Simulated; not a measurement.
# Ti: biaxial against axial strain, part 3 of 3

Aim: for Ti, strain the cell in the xy plane and along z independently.

DFT PBEsol, scalar-relativistic, plane waves, PAW.

## 20. p = 0.025, q = 0.000

Input file input.yaml:

```yaml
crystal:
  lattice:
    - [-1.682025, 1.682025, 1.641]
    - [1.682025, -1.682025, 1.641]
    - [1.682025, 1.682025, -1.641]
  atoms:
    - { symbol: Ti, position: [0.0, 0.0, 0.0] }
basis:
  ecutwfc: 420
kpoints:
  mp_grid: { grid: [20, 20, 20] }
hamiltonian:
  xc: pbesol
scf:
  occupations: { method: gaussian, width: 0.15 }
output:
  forces: true
  stress: true
  eigenvalues: true
```

Launch:

```console
> dft run input.yaml --threads 1 --pin off --max-ram 2560MiB --backend cpu --events-out ev --progress --plain --runs-dir out
```

Standard output, cut to the lines that bear on the results:

```text
[...]
SCF converged after 6 iterations
Free energy (F): -2473.731784 eV
[...]
E sigma→0 (E₀):  -2473.717277 eV
Entropy (-TS):   -0.029014 eV (-29.014 meV/atom)
Fermi energy:    11.993037 eV
[...]
--- Forces (eV/Å), atoms counted from 1 ---
  atom   1  Ti    -0.00000000     0.00000000     0.00000000
[...]
--- Stress (GPa, compression-positive) ---
      -10.427729      -0.000000      -0.000000
       -0.000000     -10.427729       0.000000
       -0.000000       0.000000     -11.161875
  P = ⅓ Tr σ = -10.6724 GPa (-106.724 kbar)
--- Band table (eV; the first three rows and the last of 641) ---
  k-point 0: bands = ["-44.4058", "-20.4405", "-20.4381", "-20.4381", "6.1980", "12.8110", "12.9745", "12.9745", "14.4521", "14.6431"]
[...]
```

It took 7.4 s on 1 thread of Intel Xeon Platinum 8259CL at 2.50GHz (Skylake/Cascade Lake), shared host; peak memory 0.46 GiB.

## 21. At p = 0.025, q = 0.050

Edit input.yaml of step 20 so:

```diff
@@ -2,5 +2,5 @@
   lattice:
-    - [-1.682025, 1.682025, 1.641]
-    - [1.682025, -1.682025, 1.641]
-    - [1.682025, 1.682025, -1.641]
+    - [-1.682025, 1.682025, 1.72305]
+    - [1.682025, -1.682025, 1.72305]
+    - [1.682025, 1.682025, -1.72305]
   atoms:
```

Launch:

```console
> dft run input.yaml --threads 1 --pin off --max-ram 2560MiB --backend cpu --events-out ev --progress --plain --runs-dir out
```

Standard output, cut to the lines that bear on the results:

```text
[...]
SCF converged after 6 iterations
Free energy (F): -2473.659959 eV
[...]
E sigma→0 (E₀):  -2473.644427 eV
Entropy (-TS):   -0.031064 eV (-31.064 meV/atom)
Fermi energy:    11.297666 eV
[...]
--- Forces (eV/Å), atoms counted from 1 ---
  atom   1  Ti    -0.00000000     0.00000000    -0.00000000
[...]
--- Stress (GPa, compression-positive) ---
      -14.150825      -0.000000       0.000000
       -0.000000     -14.150825      -0.000000
       -0.000000      -0.000000     -13.514084
  P = ⅓ Tr σ = -13.9386 GPa (-139.386 kbar)
--- Band table (eV; the first three rows and the last of 641) ---
  k-point 0: bands = ["-45.2061", "-21.2805", "-21.2805", "-21.2776", "5.6138", "12.1290", "12.1290", "12.2728", "13.6238", "13.7902"]
[...]
```

It took 9.2 s on 1 thread of Intel Xeon Platinum 8259CL at 2.50GHz (Skylake/Cascade Lake), shared host; peak memory 0.47 GiB.

## 22. At p = 0.050, q = -0.025

Input file input.yaml:

```yaml
crystal:
  lattice:
    - [-1.72305, 1.72305, 1.599975]
    - [1.72305, -1.72305, 1.599975]
    - [1.72305, 1.72305, -1.599975]
  atoms:
    - { symbol: Ti, position: [0.0, 0.0, 0.0] }
basis:
  ecutwfc: 420
kpoints:
  mp_grid: { grid: [20, 20, 20] }
hamiltonian:
  xc: pbesol
scf:
  occupations: { method: gaussian, width: 0.15 }
output:
  forces: true
  stress: true
  eigenvalues: true
  write_density: true
  write_potential: true
  elf: true
  volumetric_format: npy
```

Launch:

```console
> dft run input.yaml --threads 1 --pin off --max-ram 2560MiB --backend cpu --events-out ev --progress --plain --runs-dir out
```

Standard output, cut to the lines that bear on the results:

```text
[...]
SCF converged after 6 iterations
Free energy (F): -2473.706894 eV
[...]
E sigma→0 (E₀):  -2473.692361 eV
Entropy (-TS):   -0.029068 eV (-29.068 meV/atom)
Fermi energy:    11.674374 eV
[...]
--- Forces (eV/Å), atoms counted from 1 ---
  atom   1  Ti     0.00000000     0.00000000     0.00000000
[...]
--- Stress (GPa, compression-positive) ---
      -11.546786       0.000000      -0.000000
        0.000000     -11.546786       0.000000
       -0.000000      -0.000000     -13.644206
  P = ⅓ Tr σ = -12.2459 GPa (-122.459 kbar)
--- Band table (eV; the first three rows and the last of 641) ---
  k-point 0: bands = ["-44.7920", "-20.8476", "-20.8425", "-20.8425", "5.9199", "12.2573", "12.7497", "12.7497", "13.8258", "14.3975"]
[...]
```

Wall time 15 s (1 thread of Intel Xeon Platinum 8259CL at 2.50GHz (Skylake/Cascade Lake), shared host); peak memory 0.44 GiB.

Axes a, b and c in the maps are those of this run's conventional cell (a, b, c = 3.446, 3.446, 3.200 Å).

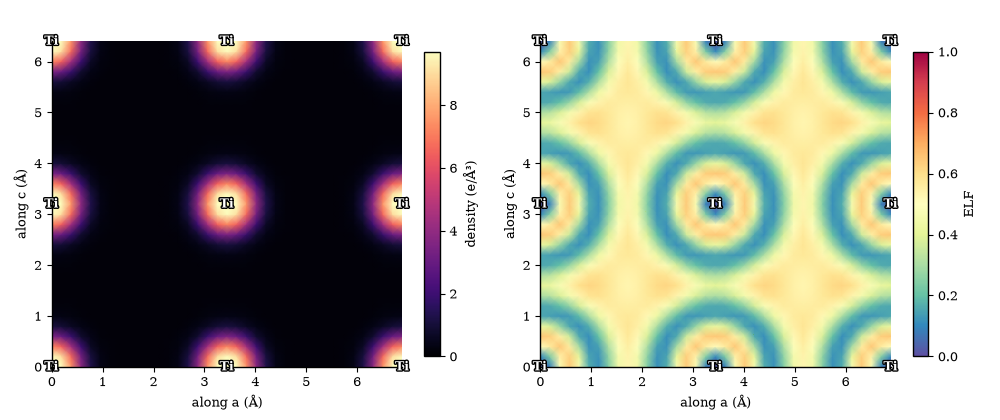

Density (left) and ELF (right) in a lattice plane of the grid's cell (edges 3.45 and 3.20 Å, at 0.000 of the third edge), which holds Ti. Only atoms in the plane are labelled. Both are smooth fields of the valence electrons: close to the nuclei they are not physical.

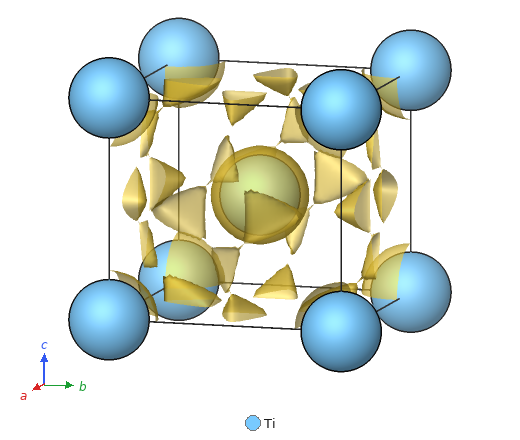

Surface of ELF = 0.56, drawn in one cell.

Maxima of ELF outside the ion cores: 0.62 between the atoms, 1.9 Å from Ti.

## 23. At p = 0.050, q = 0.025

Input file input.yaml:

```yaml
crystal:
  lattice:
    - [-1.72305, 1.72305, 1.682025]
    - [1.72305, -1.72305, 1.682025]
    - [1.72305, 1.72305, -1.682025]
  atoms:
    - { symbol: Ti, position: [0.0, 0.0, 0.0] }
basis:
  ecutwfc: 420
kpoints:
  mp_grid: { grid: [20, 20, 20] }
hamiltonian:
  xc: pbesol
scf:
  occupations: { method: gaussian, width: 0.15 }
output:
  forces: true
  stress: true
  eigenvalues: true
```

Launch:

```console
> dft run input.yaml --threads 1 --pin off --max-ram 2560MiB --backend cpu --events-out ev --progress --plain --runs-dir out
```

Standard output, cut to the lines that bear on the results:

```text
[...]
SCF converged after 6 iterations
Free energy (F): -2473.616565 eV
[...]
E sigma→0 (E₀):  -2473.600499 eV
Entropy (-TS):   -0.032132 eV (-32.132 meV/atom)
Fermi energy:    10.965361 eV
[...]
--- Forces (eV/Å), atoms counted from 1 ---
  atom   1  Ti    -0.00000000     0.00000000    -0.00000000
[...]
--- Stress (GPa, compression-positive) ---
      -15.062160      -0.000000       0.000000
       -0.000000     -15.062160       0.000000
        0.000000       0.000000     -15.805864
  P = ⅓ Tr σ = -15.3101 GPa (-153.101 kbar)
--- Band table (eV; the first three rows and the last of 641) ---
  k-point 0: bands = ["-45.5902", "-21.6833", "-21.6801", "-21.6801", "5.3386", "11.7247", "11.8690", "11.8690", "13.2207", "13.3884"]
[...]
```

Wall time 7.7 s (1 thread of Intel Xeon Platinum 8259CL at 2.50GHz (Skylake/Cascade Lake), shared host); peak memory 0.47 GiB.

## 24. Point p = -0.025, q = -0.025

Edit input.yaml of step 23 so:

```diff
@@ -2,5 +2,5 @@
   lattice:
-    - [-1.72305, 1.72305, 1.682025]
-    - [1.72305, -1.72305, 1.682025]
-    - [1.72305, 1.72305, -1.682025]
+    - [-1.599975, 1.599975, 1.599975]
+    - [1.599975, -1.599975, 1.599975]
+    - [1.599975, 1.599975, -1.599975]
   atoms:
```

Launch:

```console
> dft run input.yaml --threads 1 --pin off --max-ram 2560MiB --backend cpu --events-out ev --progress --plain --runs-dir out
```

Standard output, cut to the lines that bear on the results:

```text
[...]
SCF converged after 6 iterations
Free energy (F): -2473.803980 eV
[...]
E sigma→0 (E₀):  -2473.791984 eV
Entropy (-TS):   -0.023991 eV (-23.991 meV/atom)
Fermi energy:    13.923319 eV
[...]
--- Forces (eV/Å), atoms counted from 1 ---
  atom   1  Ti    -0.00000000    -0.00000000    -0.00000000
[...]
--- Stress (GPa, compression-positive) ---
        1.137133      -0.000000      -0.000000
       -0.000000       1.137133       0.000000
        0.000000       0.000000       1.137133
  P = ⅓ Tr σ = 1.1371 GPa (11.371 kbar)
--- Band table (eV; the first three rows and the last of 256) ---
  k-point 0: bands = ["-42.2117", "-18.1037", "-18.1037", "-18.1037", "7.8812", "14.9665", "14.9665", "14.9665", "16.8772", "16.8772"]
[...]
```

Wall time 3 s (1 thread of Intel Xeon Platinum 8259CL at 2.50GHz (Skylake/Cascade Lake), shared host); peak memory 0.38 GiB.

## 25. Point p = -0.025, q = 0.025

Edit input.yaml of step 24 so:

```diff
@@ -2,5 +2,5 @@
   lattice:
-    - [-1.599975, 1.599975, 1.599975]
-    - [1.599975, -1.599975, 1.599975]
-    - [1.599975, 1.599975, -1.599975]
+    - [-1.599975, 1.599975, 1.682025]
+    - [1.599975, -1.599975, 1.682025]
+    - [1.599975, 1.599975, -1.682025]
   atoms:
```

Launch:

```console
> dft run input.yaml --threads 1 --pin off --max-ram 2560MiB --backend cpu --events-out ev --progress --plain --runs-dir out
```

Standard output, cut to the lines that bear on the results:

```text
[...]
SCF converged after 6 iterations
Free energy (F): -2473.797312 eV
[...]
E sigma→0 (E₀):  -2473.784295 eV
Entropy (-TS):   -0.026034 eV (-26.034 meV/atom)
Fermi energy:    13.134592 eV
[...]
--- Forces (eV/Å), atoms counted from 1 ---
  atom   1  Ti    -0.00000000    -0.00000000     0.00000000
[...]
--- Stress (GPa, compression-positive) ---
       -4.485631       0.000000       0.000000
        0.000000      -4.485631       0.000000
        0.000000       0.000000      -3.492437
  P = ⅓ Tr σ = -4.1546 GPa (-41.546 kbar)
--- Band table (eV; the first three rows and the last of 641) ---
  k-point 0: bands = ["-43.1144", "-19.0711", "-19.0711", "-19.0677", "7.1763", "14.0193", "14.0193", "14.3653", "15.6973", "16.1001"]
[...]
```

It took 10 s on 1 thread of Intel Xeon Platinum 8259CL at 2.50GHz (Skylake/Cascade Lake), shared host; peak memory 0.43 GiB.

## 26. Point p = 0.025, q = -0.025

Edit input.yaml of step 25 so:

```diff
@@ -2,5 +2,5 @@
   lattice:
-    - [-1.599975, 1.599975, 1.682025]
-    - [1.599975, -1.599975, 1.682025]
-    - [1.599975, 1.599975, -1.682025]
+    - [-1.682025, 1.682025, 1.599975]
+    - [1.682025, -1.682025, 1.599975]
+    - [1.682025, 1.682025, -1.599975]
   atoms:
```

Launch:

```console
> dft run input.yaml --threads 1 --pin off --max-ram 2560MiB --backend cpu --events-out ev --progress --plain --runs-dir out
```

Standard output, cut to the lines that bear on the results:

```text
[...]
SCF converged after 6 iterations
Free energy (F): -2473.762103 eV
[...]
E sigma→0 (E₀):  -2473.748132 eV
Entropy (-TS):   -0.027941 eV (-27.941 meV/atom)
Fermi energy:    12.371998 eV
[...]
--- Forces (eV/Å), atoms counted from 1 ---
  atom   1  Ti    -0.00000000     0.00000000     0.00000000
[...]
--- Stress (GPa, compression-positive) ---
       -8.143991       0.000000      -0.000000
        0.000000      -8.143991       0.000000
        0.000000       0.000000      -9.725576
  P = ⅓ Tr σ = -8.6712 GPa (-86.712 kbar)
--- Band table (eV; the first three rows and the last of 641) ---
  k-point 0: bands = ["-43.9821", "-19.9937", "-19.9898", "-19.9898", "6.5163", "13.0920", "13.4406", "13.4406", "14.7779", "15.1863"]
[...]
```

It took 7.8 s on 1 thread of Intel Xeon Platinum 8259CL at 2.50GHz (Skylake/Cascade Lake), shared host; peak memory 0.47 GiB.

## 27. p = 0.025, q = 0.025

Edit input.yaml of step 26 so:

```diff
@@ -2,5 +2,5 @@
   lattice:
-    - [-1.682025, 1.682025, 1.599975]
-    - [1.682025, -1.682025, 1.599975]
-    - [1.682025, 1.682025, -1.599975]
+    - [-1.682025, 1.682025, 1.682025]
+    - [1.682025, -1.682025, 1.682025]
+    - [1.682025, 1.682025, -1.682025]
   atoms:
```

Launch:

```console
> dft run input.yaml --threads 1 --pin off --max-ram 2560MiB --backend cpu --events-out ev --progress --plain --runs-dir out
```

Standard output, cut to the lines that bear on the results:

```text
[...]
SCF converged after 6 iterations
Free energy (F): -2473.697576 eV
[...]
E sigma→0 (E₀):  -2473.682585 eV
Entropy (-TS):   -0.029982 eV (-29.982 meV/atom)
Fermi energy:    11.635636 eV
[...]
--- Forces (eV/Å), atoms counted from 1 ---
  atom   1  Ti    -0.00000000    -0.00000000    -0.00000000
[...]
--- Stress (GPa, compression-positive) ---
      -12.420048      -0.000000      -0.000000
       -0.000000     -12.420048       0.000000
        0.000000      -0.000000     -12.420048
  P = ⅓ Tr σ = -12.4200 GPa (-124.200 kbar)
--- Band table (eV; the first three rows and the last of 256) ---
  k-point 0: bands = ["-44.8135", "-20.8679", "-20.8679", "-20.8679", "5.8977", "12.5382", "12.5382", "12.5382", "14.1226", "14.1226"]
[...]
```

Run time: 3 s. Hardware: 1 thread of Intel Xeon Platinum 8259CL at 2.50GHz (Skylake/Cascade Lake), shared host; peak memory 0.39 GiB.

## 28. All points together

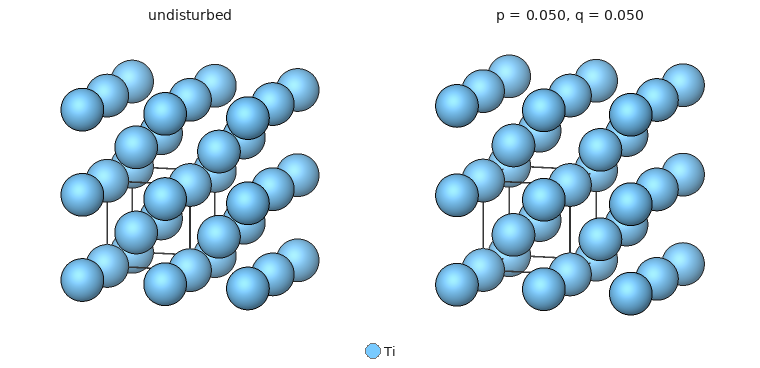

The undisturbed cell and the costliest point of the scan, at one scale, with neighbouring cells.

Energy above the undisturbed cell in meV/atom; points alike by symmetry are filled in, and a dash was not computed:

| p \ q | -0.050 | -0.025 | 0.000 | 0.025 | 0.050 |
| --- | --- | --- | --- | --- | --- |
| -0.050 | 21.9 | -2.1 | -18.1 | -27.0 | -30.1 |
| -0.025 | -17.5 | -24.0 | -23.7 | -17.3 | -5.7 |
| 0.000 | -25.9 | -15.8 | 0.0 | 20.7 | 45.9 |
| 0.025 | -7.8 | 17.9 | 48.2 | 82.4 | 120.0 |
| 0.050 | 34.4 | 73.1 | 116.6 | 163.4 | 212.6 |

Pressure in GPa:

```csv
p \ q,-0.050,-0.025,0.000,0.025,0.050
-0.050,11.4,7.7,4.5,1.6,-1.1
-0.025,4.3,1.1,-1.7,-4.2,-6.4
0.000,-1.6,-4.3,-6.7,-8.8,-10.6
0.025,-6.4,-8.7,-10.7,-12.4,-13.9
0.050,-10.4,-12.2,-13.9,-15.3,-16.5
```

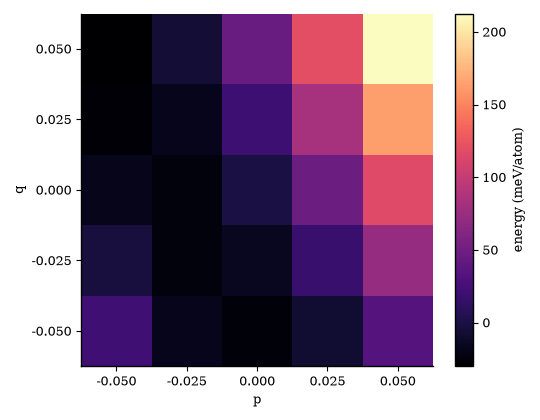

The energy map; blank cells were not computed.

## 29. What came out

What follows sums up all 3 parts.

```
                         quantity                                      value
                    highest point  212.6 meV/atom at (p, q) = (0.050, 0.050)
lowest point away from the origin          -30.1 meV/atom at (-0.050, 0.050)
```

What this shows: Of the points run, the lowest is (-0.050, 0.050), 30.1 meV/atom below the undisturbed cell, which was taken as given and not relaxed at this level. At |p| = |q| = 0.050, points where p and q have the same sign cost 117.3 meV/atom on average, those of opposite sign 2.2: stretching in the plane is cheaper with a contraction along z.
